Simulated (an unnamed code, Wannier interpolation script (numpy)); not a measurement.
# YHg: Hall response at cheaper and tighter settings

Cheaper and tighter settings are run for YHg. Which results move, and what do they cost?

Method: PBE, plane waves, spinors with spin–orbit coupling; Wannier interpolation on the unnamed code's states.

**1. The structure**

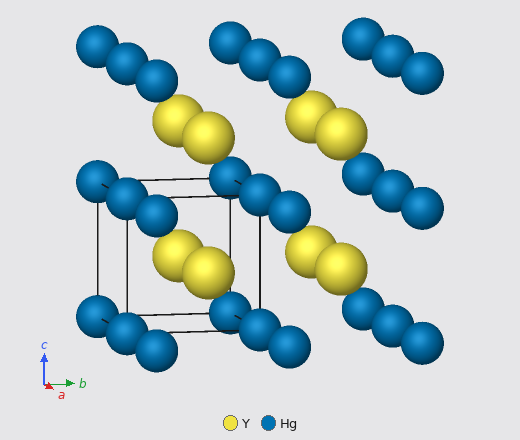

Start, viewed slightly off an axis; yttrium yellow, mercury blue. 2×2×2 cells are drawn. Some periodic images of atoms are drawn too.

The cell is taken from the Crystallography Open Database. 

**2. Self-consistent run, the unnamed code**

A spin Hall current needs spin–orbit coupling here, so the states are spinors from the start. The run fixes the density and the energy scale for the windows of the Wannier step. A path through the zone is solved too, as a test for the model.

input.yaml reads:

```yaml
crystal:
  lattice:
    - [3.68, 0.0, 0.0]
    - [0.0, 3.68, 0.0]
    - [0.0, 0.0, 3.68]
  atoms:
    - { symbol: "Y", position: [0.5, 0.5, 0.5] }
    - { symbol: Hg, position: [0.0, 0.0, 0.0] }
kpoints:
  mp_grid: { grid: [5, 5, 5] }
  band_path:
    path:
      - [0.0, 0.0, 0.0]
      - [0.0, 0.5, 0.0]
      - [0.5, 0.5, 0.0]
      - [0.0, 0.0, 0.0]
      - [0.5, 0.5, 0.5]
      - [0.0, 0.5, 0.0]
    npoints: 15
scf:
  occupations: { method: fermi_dirac, width: 0.05 }
  n_extra_bands: 23
  max_iter: 120
hamiltonian:
  xc: pbe
magnetization:
  noncollinear: true
  spin_orbit: true
output:
  write_bands: true
  eigenvalues: true
checkpoint:
  write: ck
```

The run is started by

```sh
> dft run input.yaml --threads 2 --pin off --max-ram 5120MiB --backend cpu --events-out ev --progress --plain --runs-dir out
```

Numbers of over 12 decimals in the logs are rounded to 6 here.

Output:

```text
scf.n_extra_bands = 23 over 31 filled bands (N_el = 31.0): the run solves 54 bands
Engine: dft, aarch64-unknown-linux-gnu
Pseudopotentials: kind: paw_fr
Pseudopotential: Y, paw_fr, valence charge 11, recommended cutoff 420 eV (normal), Y.paw#standard-fr
Pseudopotential: Hg, paw_fr, valence charge 20, recommended cutoff 420 eV (normal), Hg.paw#standard-fr
Functional definition: PBE
[...]
k-point 0: bands = [... 27 lower, 7.4776, 14.2327, 14.2327, 14.2327, 14.2327, 17.3053, 17.3053, 17.7388, ... 19 higher]
  k-point 1: bands = [... 27 lower, 7.4591, 13.6602, 13.6602, 14.1431, 14.1431, 15.8946, 15.8946, 16.3191, ... 19 higher]
  k-point 2: bands = [... 27 lower, 8.3271, 11.1700, 11.1700, 13.9898, 13.9898, 14.9371, 14.9371, 15.2665, ... 19 higher]
  k-point 9: bands = [... 27 lower, 10.1753, 12.0720, 12.0720, 12.5445, 12.5445, 14.4188, 14.4188, 17.4216, ... 19 higher]
[key lines of the parts left out:]
SCF converged after 9 iterations
Magnetization: |M| = 0.0000 μB,  M = (+0.0000, +0.0000, +0.0000) μB
Free energy (F): -17704.589934 eV
Fermi energy:    13.959400 eV
```

Wall time 17 s (2 threads of Arm Neoverse V1, shared host); peak memory 0.49 GiB; 34 s of CPU time.

Numbers from this step:

```
Fermi energy : 13.96 eV
```

The run, held to time reversal, converged; its Fermi energy lies at 13.96 eV on this program's zero.

**3. Overlaps and projections**

Hall sums need up to millions of k-points, far too many to solve directly. Wannier functions carry the Hamiltonian from a coarse mesh to any point. States in the frozen window are kept exactly on the mesh, and the wide outer window gives the s and p orbitals states to project on.

Trial orbitals: Y 5s, Y 5p, Y 4d, Hg 6s, Hg 6p and Hg 5d (36 spinor functions). The windows are counted from the Fermi energy of the run before: outer to 29.2 eV above it, frozen to 2.0 eV.

input.yaml, the sections that differ from step 2:

```yaml
kpoints:
  mp_grid: { grid: [5, 5, 5] }
checkpoint:
  read: ck
output:
  wannier:
    kmesh: [3, 3, 3]
    projections:
      - { species: "Y", l: s, shell: 5 }
      - { species: "Y", l: p, shell: 5 }
      - { species: "Y", l: d, shell: 4 }
      - { species: Hg, l: s, shell: 6 }
      - { species: Hg, l: p, shell: 6 }
      - { species: Hg, l: d, shell: 5 }
    seedname: w
    disentanglement: { window: [5.24, 43.12], frozen_window: [5.24, 15.96] }
# crystal, scf, hamiltonian, magnetization: as in step 2
```

Output:

```text
Y: the file doesn't list 5p, so it is added from the neutral free atom; the dataset's partial waves leave at most 1.2e-3 of an orbital's norm unspanned inside its sphere
Hg: the file doesn't list 6p, so it is added from the neutral free atom; the dataset's partial waves leave at most 1.8e-3 of an orbital's norm unspanned inside its sphere
[...]
Crystal: 2 atoms, lattice volume = 49.836 Å³
[...]
k-point 0: bands = [... 27 lower, 7.4776, 14.2327, 14.2327, 14.2327, 14.2327, 17.3053, 17.3053, 17.7388, ... 19 higher]
  k-point 1: bands = [... 27 lower, 7.4591, 13.6602, 13.6602, 14.1431, 14.1431, 15.8946, 15.8946, 16.3191, ... 19 higher]
  k-point 2: bands = [... 27 lower, 8.3271, 11.1700, 11.1700, 13.9898, 13.9898, 14.9371, 14.9371, 15.2665, ... 19 higher]
  k-point 9: bands = [... 27 lower, 10.1753, 12.0720, 12.0720, 12.5445, 12.5445, 14.4188, 14.4188, 17.4216, ... 19 higher]
[key lines of the parts left out:]
SCF converged after 2 iterations
Magnetization: |M| = 0.0000 μB,  M = (+0.0000, +0.0000, +0.0000) μB
Free energy (F): -17704.589934 eV
Fermi energy:    13.959400 eV
```

Run time: 17 s. Hardware: 2 threads; peak memory 0.53 GiB.

The run wrote the overlaps, projections and energies for the next step.

**4. Sums over the zone**

The spin Berry curvature peaks sharply where spin–orbit coupling splits states near the Fermi energy, so the sum is repeated on finer meshes, and a temperature smooths the occupation step.

A script picks the subspace from the projections, lowers the spread by a short descent, and takes spin and orbital operators from the orthonormalised projections. Pairs of states closer than 0.02 eV are damped in the spin and orbital sums (the key broadening serves the optics alone). Meshes are rounded to multiples of the Wannier mesh, and the results are averaged over the point group, which imposes its zeros and equalities. The tops of the windows are set anew from the energies on the Wannier mesh. 

berry.in reads:

```
seed = w
model = projections
fermi_energy = 13.95940
temperature = 100
threads = 2
electrons = 15
meshes = 21 21 21  45 45 45  69 69 69
reduce_mesh = true
outer_window = 5.24 42.27
frozen_window = 5.24 15.96
subspace_iterations = 15
spread_steps = 150
start = atomic
broadening = 0.05
bands_file = bands.tsv
path = 0 0 0  0 0.5 0  0.5 0.5 0  0 0 0  0.5 0.5 0.5  0 0.5 0
check_window = 1.5
```

The run is started by

```sh
> python berry.py berry.in
```

Output:

```text
Wannier interpolation of Berry-phase quantities

 bands 86, functions 36, k-points 27 (3 3 3), neighbours 6
 states in the outer window: 66 to 68; frozen: 16 to 20
 subspace: Omega_I = 34.7682 A^2 after 15 iterations; least singular value of the projections 8.85e-02; spread descent 36 steps; share on the trial orbitals 0.9851
 total spread 55.4170 A^2
   n      centre (A)                     spread (A^2)
   1    1.8402    1.8397    1.8400     2.0293
   2    1.8398    1.8403    1.8400     2.0293
   3    1.8400    1.8400    1.8398     2.4727
   4    1.8400    1.8400    1.8401     2.4727
   5    1.8397    1.8400    1.8400     2.4749
   6    1.8403    1.8400    1.8400     2.4749
[...]
sums are averaged over 96 operations of the point group (48 with time reversal)
 Fermi level of the model for 15 electrons at 100 K: 14.0782 eV (+119 meV from the typed one)

 bands on the path within 1.5 eV of the Fermi level: miss against the run's own, r.m.s. 214.8 meV, largest 1070 meV (686 levels)
 model ready after 6 s

 anomalous Hall conductivity at the Fermi level (S/cm)
   mesh            T = 0: yz          zx          xy    |  T: yz          zx          xy       seconds   points summed
   21   21   21          0.0         0.0         0.0  |         0.0         0.0         0.0      13.6      9261
   45   45   45          0.0         0.0         0.0  |         0.0         0.0         0.0       4.9      3240
   69   69   69          0.0         0.0         0.0  |         0.0         0.0         0.0      14.5      9828
 mesh 21 21 21: spin Hall z:xy x:yz y:zx     348.5     348.5     348.5; orbital    1820.0    1820.0    1820.0; Nernst   0.000   0.000   0.000
 mesh 45 45 45: spin Hall z:xy x:yz y:zx     341.2     341.2     341.2; orbital    1828.3    1828.3    1828.3; Nernst   0.000   0.000   0.000
 mesh 69 69 69: spin Hall z:xy x:yz y:zx     343.2     343.2     343.2; orbital    1832.3    1832.3    1832.3; Nernst   0.000   0.000   0.000
 largest part removed by the averaging on the shifted mesh 21 21 21 (noise of model and mesh): ahc 0, shc 8, ohc 50

 at the Fermi level, T = 100 K: states below 15.004, density of states 2.235 /eV a cell
[...]
plasma energies xx yy zz (eV):    4.786    4.786    4.786
[...]
spin Hall conductivity ((hbar/e) S/cm); rows current, columns field
   x         0.0        0.0        0.0
             0.0        0.0      343.2
             0.0     -343.2        0.0
   y         0.0        0.0     -343.2
             0.0        0.0        0.0
           343.2        0.0        0.0
   z         0.0      343.2        0.0
          -343.2        0.0        0.0
             0.0        0.0        0.0
 orbital (atom-centred) Hall conductivity ((hbar/e) S/cm); rows current, columns field
   x         0.0        0.0        0.0
             0.0        0.0     1832.3
             0.0    -1832.3        0.0
   y         0.0        0.0    -1832.3
             0.0        0.0        0.0
          1832.3        0.0        0.0
   z         0.0     1832.3        0.0
         -1832.3        0.0        0.0
             0.0        0.0        0.0
[...]
done after 39 s
```

Elapsed: 39 s, on 2 threads; peak memory 0.24 GiB.

The model misses the run's bands near the Fermi energy by more than 50 meV r.m.s. or 400 meV, so its sums are not taken as properties.

This step gave:

* least singular value of the projections: 0.08850
* miss along the path near the Fermi energy, r.m.s.: 0.2148 eV
* miss along the path near the Fermi energy, largest: 1.070 eV

**5. The state with spin–orbit coupling, the unnamed code**

The chain is run anew with the self-consistent mesh, the Wannier mesh and the top of the frozen window raised together, so their effects aren't told apart.

input.yaml, the sections that differ from step 3:

```yaml
kpoints:
  mp_grid: { grid: [6, 6, 6] }
  band_path:
    path:
      - [0.0, 0.0, 0.0]
      - [0.0, 0.5, 0.0]
      - [0.5, 0.5, 0.0]
      - [0.0, 0.0, 0.0]
      - [0.5, 0.5, 0.5]
      - [0.0, 0.5, 0.0]
    npoints: 15
output:
  write_bands: true
  eigenvalues: true
checkpoint:
  write: ck
# crystal, scf, hamiltonian, magnetization: as in step 3
```

The run is started by

```sh
> dft run input.yaml --threads 2 --pin off --max-ram 5120MiB --backend cpu --events-out ev --progress --plain --runs-dir out
```

Output:

```text
[...]
Crystal: 2 atoms, lattice volume = 49.836 Å³
Basis set: ecut = 420 eV, 949 PW (Γ)
Bands: 54, of which v1, the nominal top of the filled ones, is band 31 counted from 1 (30 counted from 0)
Symmetry: 48 space group operations + 48 with time reversal
[...]
k-points: 20 of 216
Projection manifold: j_resolved (fully-relativistic pseudo-atomic orbitals)
[...]
k-point 0: bands = [... 27 lower, 7.4932, 14.2108, 14.2108, 14.2108, 14.2108, 17.3103, 17.3103, 17.7036, ... 19 higher]
  k-point 1: bands = [... 27 lower, 7.4794, 13.8938, 13.8938, 14.1458, 14.1458, 16.0968, 16.0968, 16.5584, ... 19 higher]
  k-point 2: bands = [... 27 lower, 7.7472, 12.0631, 12.0631, 14.0097, 14.0097, 15.1495, 15.1495, 15.4873, ... 19 higher]
  k-point 19: bands = [... 27 lower, 11.4695, 12.0816, 12.0816, 12.1362, 12.1362, 12.1362, 12.1362, 18.8112, ... 19 higher]
[key lines of the parts left out:]
SCF converged after 8 iterations
Magnetization: |M| = 0.0000 μB,  M = (+0.0000, +0.0000, +0.0000) μB
Free energy (F): -17704.641878 eV
Fermi energy:    13.971763 eV
```

Wall time 19 s (2 threads); peak memory 0.49 GiB.

Numbers from this step:

| Quantity | Value |
| --- | --- |
| Fermi energy | 13.97 eV |

The run, held to time reversal, converged; its Fermi energy lies at 13.97 eV on this program's zero.

Against the run before, the free energy moves by -26 meV an atom.

**6. Wannier functions**

The Wannier step is made anew for this run.

Trial orbitals: Y 5s, Y 5p, Y 4d, Hg 6s, Hg 6p and Hg 5d (36 spinor functions). The windows are counted from the Fermi energy of the run before: outer to 29.2 eV above it, frozen to 3.0 eV.

input.yaml, the sections that differ from step 5:

```yaml
kpoints:
  mp_grid: { grid: [6, 6, 6] }
checkpoint:
  read: ck
output:
  wannier:
    kmesh: [4, 4, 4]
    projections:
      - { species: "Y", l: s, shell: 5 }
      - { species: "Y", l: p, shell: 5 }
      - { species: "Y", l: d, shell: 4 }
      - { species: Hg, l: s, shell: 6 }
      - { species: Hg, l: p, shell: 6 }
      - { species: Hg, l: d, shell: 5 }
    seedname: w
    disentanglement: { window: [5.25, 43.13], frozen_window: [5.25, 16.97] }
# crystal, scf, hamiltonian, magnetization: as in step 5
```

Output:

```text
[...]
Crystal: 2 atoms, lattice volume = 49.836 Å³
Basis set: ecut = 420 eV, 949 PW (Γ)
Bands: 54, of which v1, the nominal top of the filled ones, is band 31 counted from 1 (30 counted from 0)
Symmetry: 48 space group operations + 48 with time reversal
[...]
k-points: 20 of 216
Projection manifold: j_resolved (fully-relativistic pseudo-atomic orbitals)
[...]
k-point 0: bands = [... 27 lower, 7.4932, 14.2108, 14.2108, 14.2108, 14.2108, 17.3103, 17.3103, 17.7036, ... 19 higher]
  k-point 1: bands = [... 27 lower, 7.4794, 13.8938, 13.8938, 14.1458, 14.1458, 16.0968, 16.0968, 16.5584, ... 19 higher]
  k-point 2: bands = [... 27 lower, 7.7472, 12.0631, 12.0631, 14.0097, 14.0097, 15.1495, 15.1495, 15.4873, ... 19 higher]
  k-point 19: bands = [... 27 lower, 11.4695, 12.0816, 12.0816, 12.1362, 12.1362, 12.1362, 12.1362, 18.8111, ... 19 higher]
[key lines of the parts left out:]
SCF converged after 2 iterations
Magnetization: |M| = 0.0000 μB,  M = (+0.0000, +0.0000, +0.0000) μB
Free energy (F): -17704.641878 eV
Fermi energy:    13.971759 eV
```

Run time: 35 s. Hardware: 2 threads; peak memory 0.74 GiB; 66 s of CPU time.

The run warns that some states missed the solver's threshold; the test on the path below shows whether that reached the model.

The run wrote the overlaps, projections and energies for the next step.

**7. Berry-phase sums**

The script again builds its own model from the overlaps and sums it.

berry.in reads:

```
seed = w
model = projections
fermi_energy = 13.97176
temperature = 100
threads = 2
electrons = 15
meshes = 20 20 20  44 44 44  68 68 68
reduce_mesh = true
outer_window = 5.25 41.90
frozen_window = 5.25 16.97
subspace_iterations = 15
spread_steps = 150
start = atomic
broadening = 0.1
bands_file = bands.tsv
path = 0 0 0  0 0.5 0  0.5 0.5 0  0 0 0  0.5 0.5 0.5  0 0.5 0
check_window = 1.5
```

The run is started by

```sh
> python berry.py berry.in
```

Output:

```text
Wannier interpolation of Berry-phase quantities

 bands 88, functions 36, k-points 64 (4 4 4), neighbours 6
 states in the outer window: 62 to 70; frozen: 16 to 22
 subspace: Omega_I = 37.9089 A^2 after 15 iterations; least singular value of the projections 8.97e-02; spread descent 150 steps; share on the trial orbitals 0.9887
 total spread 46.4902 A^2
   n      centre (A)                     spread (A^2)
   1    2.8227    1.8400    1.8399     1.6037
   2    0.8575    1.8399    1.8400     1.6037
   3    1.8400    1.8400    2.8225     1.6038
   4    1.8400    1.8400    0.8575     1.6039
   5    0.8574    1.8397    1.8400     1.6037
   6    2.8226    1.8405    1.8400     1.6038
[...]
sums are averaged over 96 operations of the point group (48 with time reversal)
 Fermi level of the model for 15 electrons at 100 K: 13.9293 eV (-43 meV from the typed one)

 bands on the path within 1.5 eV of the Fermi level: miss against the run's own, r.m.s. 25.0 meV, largest 83 meV (716 levels)
 model ready after 18 s

 anomalous Hall conductivity at the Fermi level (S/cm)
   mesh            T = 0: yz          zx          xy    |  T: yz          zx          xy       seconds   points summed
   20   20   20          0.0         0.0         0.0  |         0.0         0.0         0.0      11.1      8000
   44   44   44          0.0         0.0         0.0  |         0.0         0.0         0.0       5.1      3584
   68   68   68          0.0         0.0         0.0  |         0.0         0.0         0.0      14.5     10560
 mesh 20 20 20: spin Hall z:xy x:yz y:zx     314.8     314.8     314.8; orbital    1548.8    1548.8    1548.8; Nernst   0.000   0.000   0.000
 mesh 44 44 44: spin Hall z:xy x:yz y:zx     327.7     327.7     327.7; orbital    1548.0    1548.0    1548.0; Nernst   0.000   0.000   0.000
 mesh 68 68 68: spin Hall z:xy x:yz y:zx     324.1     324.1     324.1; orbital    1553.5    1553.5    1553.5; Nernst   0.000   0.000   0.000
 largest part removed by the averaging on the shifted mesh 20 20 20 (noise of model and mesh): ahc 0, shc 19, ohc 32

 at the Fermi level, T = 100 K: states below 14.998, density of states 1.833 /eV a cell
[...]
plasma energies xx yy zz (eV):    4.118    4.118    4.118
[...]
spin Hall conductivity ((hbar/e) S/cm); rows current, columns field
   x         0.0        0.0        0.0
             0.0        0.0      324.1
             0.0     -324.1        0.0
   y         0.0        0.0     -324.1
             0.0        0.0        0.0
           324.1        0.0        0.0
   z         0.0      324.1        0.0
          -324.1        0.0        0.0
             0.0        0.0        0.0
 orbital (atom-centred) Hall conductivity ((hbar/e) S/cm); rows current, columns field
   x         0.0        0.0        0.0
             0.0        0.0     1553.5
             0.0    -1553.5        0.0
   y         0.0        0.0    -1553.5
             0.0        0.0        0.0
          1553.5        0.0        0.0
   z         0.0     1553.5        0.0
         -1553.5        0.0        0.0
             0.0        0.0        0.0
[...]
done after 48 s
```

Run time: 49 s. Hardware: 2 threads; peak memory 0.33 GiB; 82 s of CPU time.

Counting electrons on the dense mesh moves the Fermi energy by -43 meV from the typed one; the mesh and smearing of the self-consistent run and the miss of the model all enter. All sums of the script use the moved value.

The model follows the run's bands within 1.5 eV of the Fermi energy to 25 meV r.m.s. and 83 meV at worst, inside the 50 and 400 meV that were set as limits.

On the meshes from coarse to fine the spin Hall component z:xy at 100 K reads 315, 328 and 324 (hbar/e) S/cm. The last step changes it by about 1 %, so at the Fermi energy the sum has settled for this model.

**8. Self-consistent run, the unnamed code**

The chain is run anew with the self-consistent mesh, the Wannier mesh and the top of the frozen window raised together, so their effects aren't told apart.

input.yaml, the sections that differ from step 6:

```yaml
kpoints:
  mp_grid: { grid: [7, 7, 7] }
  band_path:
    path:
      - [0.0, 0.0, 0.0]
      - [0.0, 0.5, 0.0]
      - [0.5, 0.5, 0.0]
      - [0.0, 0.0, 0.0]
      - [0.5, 0.5, 0.5]
      - [0.0, 0.5, 0.0]
    npoints: 15
output:
  write_bands: true
  eigenvalues: true
checkpoint:
  write: ck
# crystal, scf, hamiltonian, magnetization: as in step 6
```

The run is started by

```sh
> dft run input.yaml --threads 2 --pin off --max-ram 5120MiB --backend cpu --events-out ev --progress --plain --runs-dir out
```

Output:

```text
[...]
Crystal: 2 atoms, lattice volume = 49.836 Å³
Basis set: ecut = 420 eV, 949 PW (Γ)
Bands: 54, of which v1, the nominal top of the filled ones, is band 31 counted from 1 (30 counted from 0)
Symmetry: 48 space group operations + 48 with time reversal
[...]
k-points: 20 of 343
Projection manifold: j_resolved (fully-relativistic pseudo-atomic orbitals)
[...]
k-point 0: bands = [... 27 lower, 7.5274, 14.2046, 14.2046, 14.2046, 14.2046, 17.3202, 17.3202, 17.6757, ... 19 higher]
  k-point 1: bands = [... 27 lower, 7.5167, 14.0136, 14.0136, 14.1554, 14.1554, 16.2561, 16.2561, 16.7382, ... 19 higher]
  k-point 2: bands = [... 27 lower, 7.4988, 12.7037, 12.7037, 14.0404, 14.0404, 15.3631, 15.3631, 15.7127, ... 19 higher]
  k-point 19: bands = [... 27 lower, 10.6314, 11.8876, 11.8876, 12.3430, 12.3430, 13.7316, 13.7316, 17.8303, ... 19 higher]
[key lines of the parts left out:]
SCF converged after 8 iterations
Magnetization: |M| = 0.0000 μB,  M = (+0.0000, +0.0000, +0.0000) μB
Free energy (F): -17704.642029 eV
Fermi energy:    13.908891 eV
```

It took 19 s on 2 threads; peak memory 0.49 GiB; 38 s of CPU time.

This step gave:

```yaml
fermi_energy: 13.91 eV
```

The run, held to time reversal, converged; its Fermi energy lies at 13.91 eV on this program's zero.

Against the run before, the free energy moves by -0.075 meV an atom.

[end of part 1 of 2]

[Logs and program files are shortened in this print: banners, set-up blocks, solver, clock and traceback lines can be left out without a mark of their own.]

[Logs are printed without paths, hosts, clocks, repeated set-up lines and the standing remarks that a program may print on its own settings, such as how far it seeks lower states.]

[Hosts, paths, dates, database ids (printed as entryN), source tags and the programs' standing remarks are cut or masked in the printed files.]

[Where a cell is said to come from a database of computed structures, the database is the Materials Project.]

[Lattice constants of own cells that a recipe calls measured were typed without a cited source.]
